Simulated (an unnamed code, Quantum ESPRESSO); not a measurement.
# BP (P6_3mc): third-order response, part 2 of 4

Aim: Raman and infrared lines of BP (P6_3mc).

Quantum ESPRESSO 8.0 development, patched; DFT LDA, scalar-relativistic, plane waves, PseudoDojo norm-conserving pseudopotentials.

So far. Step 2 (A probe with smearing): A gap of 0.93 eV opens on this mesh, so the crystal is taken as an insulator; the start stands at -5.1 GPa. Step 4 (Self-consistent run for the response): The cell stands at -0.031 GPa, close enough for phonons. The relaxed cell has a = 3.155, c = 5.236 Å (conventional setting).

## Step 5: Zone-centre response

At q = 0 one unit cell holds all displacements; symmetry groups them into irreducible representations that are solved one by one. The response to a field gives ε∞ and the Born charges, which polar modes need. Third-order response adds the Raman tensors.

The input, ph.in:

```
phonons
&INPUTPH
  prefix = 'x'
  outdir = './tmp'
  fildyn = 'g.dyn'
  tr2_ph = 1.0d-18
  epsil  = .true.
  lraman = .true.
  elop   = .true.
/
0.000000000 0.000000000 0.000000000
```

On the command line:

```bash
$ OMP_NUM_THREADS=1 mpirun -n 8 ph.x -nk 8 -in ph.in > ph.out
```

Output:

```text
[banners, grids, parts of the stress and lines that vanish by symmetry left out]
[banner, memory and clock lines left out]
Program PHONON v.8.0dev

[...]
(   1q-points):
[...]
Exchange-correlation= PW
                           (   1   4   0   0   0   0   0)
[...]
kinetic-energy cut-off    =      68.0000  Ry
     charge density cut-off    =     272.0000  Ry
     convergence threshold     =      1.0E-18
[...]
Exchange-correlation= PW
                           (   1   4   0   0   0   0   0)
[...]
q = (   0.0000000   0.0000000   0.0000000 )
     13 Sym.Ops. (with q -> -q+G )
     G cutoff =  244.9616  (  23103 G-vectors)     FFT grid: ( 32, 32, 54)
     number of k points=    36
[...]
Mode symmetry, C_6v (6mm)  point group:
[...]
Dielectric constant
[...]
End of electric fields calculation
          Dielectric constant in cartesian axis
          (       9.106605337       0.000000000       0.000000000 )
          (       0.000000000       9.106605337      -0.000000000 )
          (       0.000000000      -0.000000000       9.346649483 )
          Effective charges (d Force / dE) in cartesian axis without acoustic sum rule applied (asr)
           atom    1  B     Mean Z*:       -0.67672
      Ex  (       -0.68285        0.00000       -0.00000 )
      Ey  (        0.00000       -0.68285       -0.00000 )
      Ez  (        0.00000       -0.00000       -0.66446 )
           atom    2  B     Mean Z*:       -0.67672
      Ex  (       -0.68285        0.00000        0.00000 )
      Ey  (        0.00000       -0.68285       -0.00000 )
      Ez  (        0.00000       -0.00000       -0.66446 )
           atom    3  P     Mean Z*:        0.65993
      Ex  (        0.64834        0.00000        0.00000 )
      Ey  (        0.00000        0.64834       -0.00000 )
      Ez  (       -0.00000       -0.00000        0.68312 )
           atom    4  P     Mean Z*:        0.65993
      Ex  (        0.64834       -0.00000       -0.00000 )
      Ey  (       -0.00000        0.64834        0.00000 )
      Ez  (        0.00000        0.00000        0.68312 )
          Effective charges Sum: Mean:       -0.03358
[...]
Effective charges (d Force / dE) in cartesian axis with asr applied:
           atom    1  B     Mean Z*:       -0.66832
[...]
atom    2  B     Mean Z*:       -0.66832
[...]
atom    3  P     Mean Z*:        0.66832
[...]
atom    4  P     Mean Z*:        0.66832
[...]
Dielectric constant from finite-differences
          (       9.106273806       0.000000000      -0.000000000 )
          (       0.000000000       9.106273806       0.000000000 )
          (      -0.000000000       0.000000000       9.346478131 )
[...]
(      -0.000000000       0.000000000       7.235175461 )
          (       0.000000000       0.000000000       0.000000000 )
          (       7.235175461       0.000000000      -0.000000000 )
          (       0.000000000       0.000000000       0.000000000 )
          (       0.000000000       0.000000000       7.235175461 )
          (       0.000000000       7.235175461       0.000000000 )
          (       7.235175461      -0.000000000      -0.000000000 )
          (      -0.000000000       7.235175461       0.000000000 )
[...]
(       0.000000000      -0.484770890      -0.548112029 )
          (      -0.000000000      -0.548112029       0.000000000 )
          (      -0.327335921      -0.000000000       0.000000000 )
          (      -0.000000000      -0.327335921       0.000000000 )
          (       0.000000000       0.000000000       2.036069189 )
[...]
Representation #   1 mode #   1
[...]
End of self-consistent calculation
     Convergence has been achieved
     Representation #   2 mode #   2
[...]
End of self-consistent calculation
     Convergence has been achieved
     Representation #   3 mode #   3
[...]
End of self-consistent calculation
     Convergence has been achieved
     Representation #   4 mode #   4
[...]
End of self-consistent calculation
     Convergence has been achieved
     Representation #   5 modes #   5   6
[...]
End of self-consistent calculation
     Convergence has been achieved
     Representation #   6 modes #   7   8
[...]
End of self-consistent calculation
     Convergence has been achieved
     Representation #   7 modes #   9  10
[...]
End of self-consistent calculation
     Convergence has been achieved
     Representation #   8 modes #  11  12
[...]
End of self-consistent calculation
     Convergence has been achieved
[...]
Dielectric constant in cartesian axis
          (       9.106605337       0.000000000       0.000000000 )
          (       0.000000000       9.106605337      -0.000000000 )
          (       0.000000000      -0.000000000       9.346649483 )
          Effective charges (d Force / dE) in cartesian axis without acoustic sum rule applied (asr)
           atom    1  B     Mean Z*:       -0.67672
      Ex  (       -0.68285        0.00000       -0.00000 )
      Ey  (        0.00000       -0.68285       -0.00000 )
      Ez  (        0.00000       -0.00000       -0.66446 )
           atom    2  B     Mean Z*:       -0.67672
      Ex  (       -0.68285        0.00000        0.00000 )
      Ey  (        0.00000       -0.68285       -0.00000 )
      Ez  (        0.00000       -0.00000       -0.66446 )
           atom    3  P     Mean Z*:        0.65993
      Ex  (        0.64834        0.00000        0.00000 )
      Ey  (        0.00000        0.64834       -0.00000 )
      Ez  (       -0.00000       -0.00000        0.68312 )
           atom    4  P     Mean Z*:        0.65993
      Ex  (        0.64834       -0.00000       -0.00000 )
      Ey  (       -0.00000        0.64834        0.00000 )
      Ez  (        0.00000        0.00000        0.68312 )
          Effective charges Sum: Mean:       -0.03358
[...]
Effective charges (d Force / dE) in cartesian axis with asr applied:
           atom    1  B     Mean Z*:       -0.66832
[...]
atom    2  B     Mean Z*:       -0.66832
[...]
atom    3  P     Mean Z*:        0.66832
[...]
atom    4  P     Mean Z*:        0.66832
[...]
q = (    0.000000000   0.000000000   0.000000000 )
[...]
freq (    1) =      -0.012686 [THz] =      -0.423167 [cm-1]
     freq (    2) =       0.009950 [THz] =       0.331909 [cm-1]
     freq (    3) =       0.009950 [THz] =       0.331909 [cm-1]
     freq (    4) =       6.409045 [THz] =     213.782726 [cm-1]
     freq (    5) =       6.409045 [THz] =     213.782726 [cm-1]
     freq (    6) =      15.593656 [THz] =     520.148374 [cm-1]
     freq (    7) =      23.262498 [THz] =     775.953415 [cm-1]
     freq (    8) =      23.415345 [THz] =     781.051829 [cm-1]
     freq (    9) =      23.415345 [THz] =     781.051829 [cm-1]
     freq (   10) =      24.236649 [THz] =     808.447593 [cm-1]
     freq (   11) =      24.546594 [THz] =     818.786242 [cm-1]
     freq (   12) =      24.546594 [THz] =     818.786242 [cm-1]
[...]
Mode symmetry, C_6v (6mm)  point group:
     freq (   1-   1) =         -0.4  [cm-1]   --> A_1             I+R
     freq (   2-   3) =          0.3  [cm-1]   --> E_1             I+R
     freq (   4-   5) =        213.8  [cm-1]   --> E_2             R
     freq (   6-   6) =        520.1  [cm-1]   --> B_1
     freq (   7-   7) =        776.0  [cm-1]   --> B_1
     freq (   8-   9) =        781.1  [cm-1]   --> E_2             R
     freq (  10-  10) =        808.4  [cm-1]   --> A_1             I+R
     freq (  11-  12) =        818.8  [cm-1]   --> E_1             I+R
```

Numbers from this step:

- miss of the charge sum rule: 0.06902 e
- largest acoustic frequency at the zone centre before the sum rule: -0.42 cm⁻¹
- highest optical zone-centre mode (no LO-TO term): 818.8 cm⁻¹
- lowest optical zone-centre mode: 213.8 cm⁻¹
- mean high-frequency dielectric constant: 9.187
- largest Born charge in size (third of the trace): 0.6767 e

Born charge (rows field, columns displacement), before the sum rule (e), principal values of the symmetric part by kind of site:

```csv
atom,atoms with these values,low,middle,high,mean
B1,2,-0.6828,-0.6828,-0.6645,-0.6767
P3,2,0.6483,0.6483,0.6831,0.6599
```

In full for B1:

```
-0.6828  0.0000  0.0000
 0.0000 -0.6828  0.0000
 0.0000  0.0000 -0.6645
```

High-frequency dielectric tensor:

```
9.11 0.00 0.00
0.00 9.11 0.00
0.00 0.00 9.35
```

The acoustic modes at Γ come out as far as 0.4 cm⁻¹ from zero, where they should vanish, a small numerical error; the Born charges miss their sum rule by 0.069 e, too much: mesh or cutoff is short for the field response.

## Step 6: Modes with the sum rule

A rigid shift of the crystal must cost nothing, but grids and finite bases break this; the acoustic sum rule is imposed before the matrix is diagonalised again. With Born charges the intensities follow, and the static dielectric tensor.

The input, dynmat.in:

```
&INPUT
  fildyn = 'g.dyn'
  asr    = 'crystal'
  fileig = 'dynmat.eig'
  lperm  = .true.
/
```

On the command line:

```bash
$ dynmat.x -in dynmat.in > dynmat.out
```

Output:

```text
[banner, memory and clock lines left out]
Program DYNMAT v.8.0dev

     Reading Dynamical Matrix from file g.dyn
     ...Force constants read
     ...epsilon and Z* read
     ...Raman cross sections read
     Acoustic Sum Rule: || Z*(ASR) - Z*(orig)|| =    5.224849E-02
     Acoustic Sum Rule: ||dyn(ASR) - dyn(orig)||=    2.657405E-06
     A direction for q was not specified:TO-LO splitting will be absent

     Polarizability (A^3 units)
     multiply by 0.268178 for Clausius-Mossotti correction (not under assume_isolated = 'mt')
        29.121384    0.000000    0.000000
         0.000000   29.121384   -0.000000
         0.000000   -0.000000   29.983695

     IR activities are in (D/A)^2/amu units
     Raman activities are in A^4/amu units
     multiply Raman by 0.005172 for Clausius-Mossotti correction (not under assume_isolated = 'mt')

# mode   [cm-1]    [THz]      IR          Raman   depol.fact
    1     -0.00   -0.0000    0.0000         0.0064    0.5660
    2      0.00    0.0000    0.0000         0.0060    0.6145
    3      0.00    0.0000    0.0000         0.0238    0.1559
    4    213.78    6.4090    0.0000         1.5395    0.7500
    5    213.78    6.4090    0.0000         1.5395    0.7500
    6    520.15   15.5937    0.0000         0.0000    0.5455
    7    775.95   23.2625    0.0000         0.0000    0.7427
    8    781.05   23.4153    0.0000       101.7492    0.7500
    9    781.05   23.4153    0.0000       101.7492    0.7500
   10    808.45   24.2366    2.6142       561.0809    0.5346
   11    818.79   24.5466    2.5509        70.4850    0.7500
   12    818.79   24.5466    2.5509        70.4850    0.7500

Electronic dielectric permittivity tensor (relative, adimensional)
         9.106605    0.000000    0.000000
         0.000000    9.106605   -0.000000
         0.000000   -0.000000    9.346649

 ... with zone-center polar mode contributions
         9.286381   -0.000000    0.000000
        -0.000000    9.286381    0.000000
         0.000000    0.000000    9.535622

)
[end of the log left out, with the tail of the file of modes that dynmat.x writes under the same name]
```

This step gave:

```
mean static dielectric constant : 9.369
```

Unit eigenvectors of the mass-weighted matrix after the sum rule; no LO-TO term. The modes at Γ (shares of kinetic energy by element, %):

```
mode  frequency (cm⁻¹)  symmetry  B %  P %
   1               0.0  acoustic   26   74
   2               0.0  acoustic   26   74
   3               0.0  acoustic   26   74
   4             213.8        E2   24   76
   5             213.8        E2   24   76
   6             520.2        B1    0  100
   7             776.0        B1  100    0
   8             781.0        E2   76   24
   9             781.0        E2   76   24
  10             808.4        A1   74   26
  11             818.8        E1   74   26
  12             818.8        E1   74   26
```

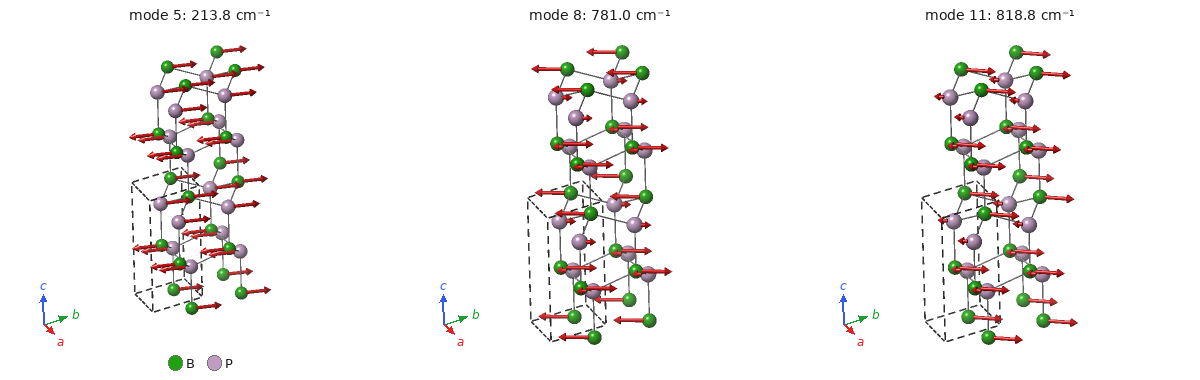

Displacement patterns of modes 5, 8 and 11 at Γ; arrows are exaggerated. 2×2×2 cells are drawn. Some periodic images of atoms are drawn too.

Degenerate modes summed, no LO-TO term. Infrared lines, with heights relative to the strongest:

| position (cm⁻¹) | lines merged | label | IR intensity, relative |
| --- | --- | --- | --- |
| 214 | 2 | E2 | 0.0 |
| 520 | 1 | B1 | 0.0 |
| 776 | 1 | B1 | 0.0 |
| 781 | 2 | E2 | 0.0 |
| 808 | 1 | A1 | 51 |
| 819 | 2 | E1 | 100 |

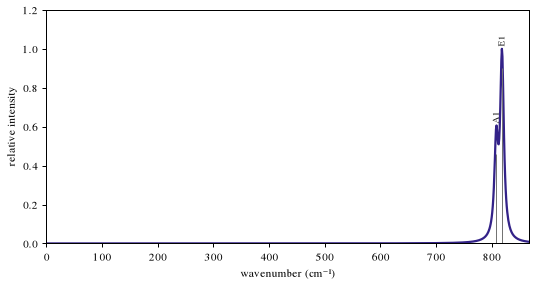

The infrared spectrum, broadened with Lorentzians of width 8 cm⁻¹; bars mark the lines.

Degenerate modes summed. Lines of the Raman spectrum (strongest = 100):

```
position (cm⁻¹)  lines merged  label  Raman activity, relative
            214             2     E2                       0.5
            520             1     B1                       0.0
            776             1     B1                       0.0
            781             2     E2                        36
            808             1     A1                       100
            819             2     E1                        25
```

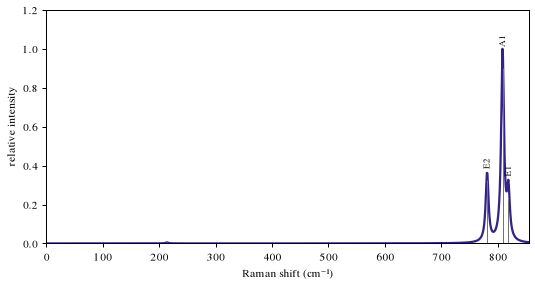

The Raman spectrum, broadened with Lorentzians of width 6 cm⁻¹; bars mark the lines.

Static dielectric tensor (ions relaxed, fixed cell):

```
9.29 0.00 0.00
0.00 9.29 0.00
0.00 0.00 9.54
```

The rule moves no optical mode by more than 0.1 cm⁻¹.

## Step 7: Sum rules set otherwise (asr simple)

The rule can be imposed in more than one way; the choices should agree where the raw error is small.

The input, dynmat.in:

```
&INPUT
  fildyn = 'g.dyn'
  asr    = 'simple'
  fileig = 'dynmat.eig'
  lperm  = .true.
/
```

On the command line:

```bash
$ dynmat.x -in dynmat.in > dynmat.out
```

Output:

```text
[banner, memory and clock lines left out]
Program DYNMAT v.8.0dev

     Reading Dynamical Matrix from file g.dyn
     ...Force constants read
     ...epsilon and Z* read
     ...Raman cross sections read
     A direction for q was not specified:TO-LO splitting will be absent

     Polarizability (A^3 units)
     multiply by 0.268178 for Clausius-Mossotti correction (not under assume_isolated = 'mt')
        29.121384    0.000000    0.000000
         0.000000   29.121384   -0.000000
         0.000000   -0.000000   29.983695

     IR activities are in (D/A)^2/amu units
     Raman activities are in A^4/amu units
     multiply Raman by 0.005172 for Clausius-Mossotti correction (not under assume_isolated = 'mt')

# mode   [cm-1]    [THz]      IR          Raman   depol.fact
    1     -0.00   -0.0000    0.0000         0.0055    0.6971
    2     -0.00   -0.0000    0.0000         0.0053    0.7489
    3      0.00    0.0000    0.0000         0.0255    0.1488
    4    213.78    6.4090    0.0000         1.5395    0.7500
    5    213.78    6.4090    0.0000         1.5395    0.7500
    6    520.15   15.5937    0.0000         0.0000    0.5359
    7    775.95   23.2625    0.0000         0.0000    0.7346
    8    781.05   23.4153    0.0000       101.7491    0.7500
    9    781.05   23.4153    0.0000       101.7491    0.7500
   10    808.45   24.2366    2.6142       561.0809    0.5346
   11    818.79   24.5466    2.5509        70.4850    0.7500
   12    818.79   24.5466    2.5509        70.4850    0.7500

Electronic dielectric permittivity tensor (relative, adimensional)
         9.106605    0.000000    0.000000
         0.000000    9.106605   -0.000000
         0.000000   -0.000000    9.346649

 ... with zone-center polar mode contributions
         9.286381    0.000000    0.000000
         0.000000    9.286381   -0.000000
         0.000000   -0.000000    9.535622

[end of the log left out, with the tail of the file of modes that dynmat.x writes under the same name]
```

Zone-centre frequencies as printed; negative means imaginary. Modes:

| mode | frequency (cm⁻¹) |
| --- | --- |
| 1 | 0 |
| 2 | 0 |
| 3 | 0 |
| 4 | 213.8 |
| 5 | 213.8 |
| 6 | 520.1 |
| 7 | 776 |
| 8 | 781 |
| 9 | 781 |
| 10 | 808.5 |
| 11 | 818.8 |
| 12 | 818.8 |

Against the first rule no mode moves by more than 0.1 cm⁻¹.

## Step 8: Sum rules set otherwise: a sum rule for molecules or wires on a crystal

This rule also removes rotations, which suits wires and not a crystal; it is tried to see the harm.

The input, dynmat.in:

```
&INPUT
  fildyn = 'g.dyn'
  asr    = 'one-dim'
  fileig = 'dynmat.eig'
  lperm  = .true.
/
```

On the command line:

```bash
$ dynmat.x -in dynmat.in > dynmat.out
```

Output:

```text
[banner, memory and clock lines left out]
Program DYNMAT v.8.0dev

     Reading Dynamical Matrix from file g.dyn
     ...Force constants read
     ...epsilon and Z* read
     ...Raman cross sections read
asr rotation axis in 1D system=    3
     For the rotational sum rules    1 atoms are taken in another cell, next to their neighbours
     Acoustic Sum Rule: || Z*(ASR) - Z*(orig)|| =    5.224849E-02
     Acoustic Sum Rule: ||dyn(ASR) - dyn(orig)||=    7.013632E-01
     Message from routine dynmat:
     WARNING: the charges keep any dipole. Ignore the strengths of the modes set to zero; with q typed a rigid rotation may get a frequency
     A direction for q was not specified:TO-LO splitting will be absent

     Polarizability (A^3 units)
     multiply by 0.268178 for Clausius-Mossotti correction (not under assume_isolated = 'mt')
        29.121384    0.000000    0.000000
         0.000000   29.121384   -0.000000
         0.000000   -0.000000   29.983695

     IR activities are in (D/A)^2/amu units
     Raman activities are in A^4/amu units
     multiply Raman by 0.005172 for Clausius-Mossotti correction (not under assume_isolated = 'mt')

# mode   [cm-1]    [THz]      IR          Raman   depol.fact
    1     -0.00   -0.0000    0.0000         0.0258    0.1480
    2     -0.00   -0.0000    0.4542        17.7657    0.7500
    3      0.00    0.0000    0.1218         4.9180    0.7500
    4      0.00    0.0000    0.3556        14.5028    0.7500
    5    217.66    6.5252    0.0318         4.3425    0.7500
    6    498.99   14.9595    0.8482        39.7797    0.7500
    7    520.15   15.5937    0.0000         0.0000    0.7500
    8    775.95   23.2625    0.0000         0.0000    0.5493
    9    789.34   23.6638    0.5627        94.8697    0.7500
   10    808.45   24.2366    2.6142       561.0809    0.5346
   11    818.39   24.5346    0.1766       100.8943    0.7500
   12    818.79   24.5466    2.5509        70.4850    0.7500

Electronic dielectric permittivity tensor (relative, adimensional)
         9.106605    0.000000    0.000000
         0.000000    9.106605   -0.000000
         0.000000   -0.000000    9.346649

 ... with zone-center polar mode contributions
         9.337401    0.029456   -0.000000
         0.029456    9.303388    0.000000
        -0.000000    0.000000    9.535622

[end of the log left out, with the tail of the file of modes that dynmat.x writes under the same name]
```

The program raised no error, yet the settings are not those of a careful run.

The fault: a sum rule for molecules or wires on a crystal; 1 optical mode is projected out to zero frequency, as if it were a rotation.

For a crystal the rule has to be 'simple' or 'crystal'.

Zone-centre frequencies as printed; negative means imaginary. Modes:

```
mode  frequency (cm⁻¹)
   1                 0
   2                 0
   3                 0
   4                 0
   5             217.7
   6               499
   7             520.1
   8               776
   9             789.3
  10             808.5
  11             818.4
  12             818.8
```

[end of part 2 of 4]

[Host names and launcher messages were left out of these logs when they were recorded.]

[Logs are printed without paths, hosts, clocks, repeated set-up lines and the standing remarks that a program may print on its own settings, such as how far it seeks lower states.]

[Hosts, paths, dates, database ids (printed as entryN), source tags and the programs' standing remarks are cut or masked in the printed files.]
